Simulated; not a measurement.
# Y on the Zn site in ZnS: how the atoms around it move

Y on the Zn site in ZnS, a crystal with space group F4̄3m: charge state −1, in a supercell of 54 atoms. The atoms were relaxed with r²SCAN.

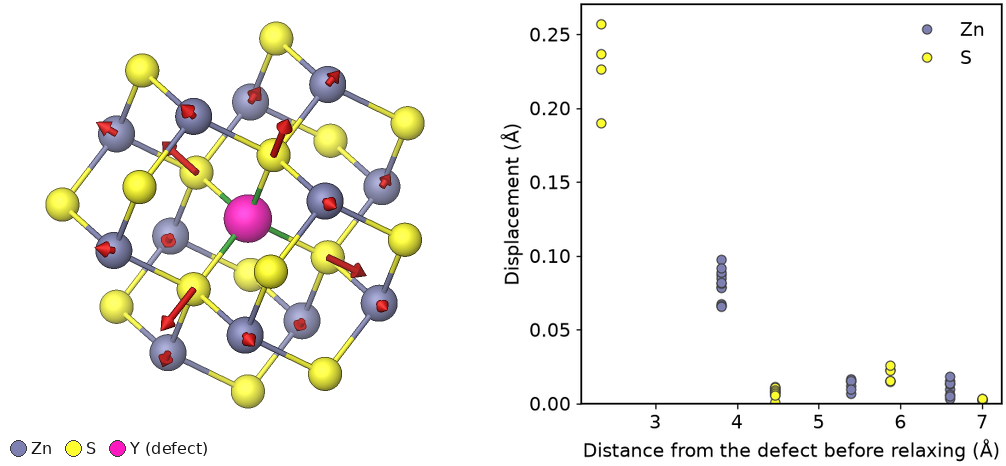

Left: the surroundings of the defect before relaxing, with arrows 6 times as long as the displacements. Right: how far each other atom moves.

The nearest neighbours of the Y atom are four S. Their distance from it grows from 2.33 to 2.56 Å on average. The largest displacement of another atom is 0.26 Å; beyond 5.7 Å, half the shortest distance between a defect and its periodic image, no atom moves by more than 0.03 Å.

Run time: 3.7 min on 4 threads of Intel Xeon Platinum 8259CL at 2.50GHz (Skylake/Cascade Lake), shared host (relaxation of atoms, r2SCAN, YZn26S27, 54 atoms, charge -1, k-mesh 1×1×1, cutoff 500 eV).
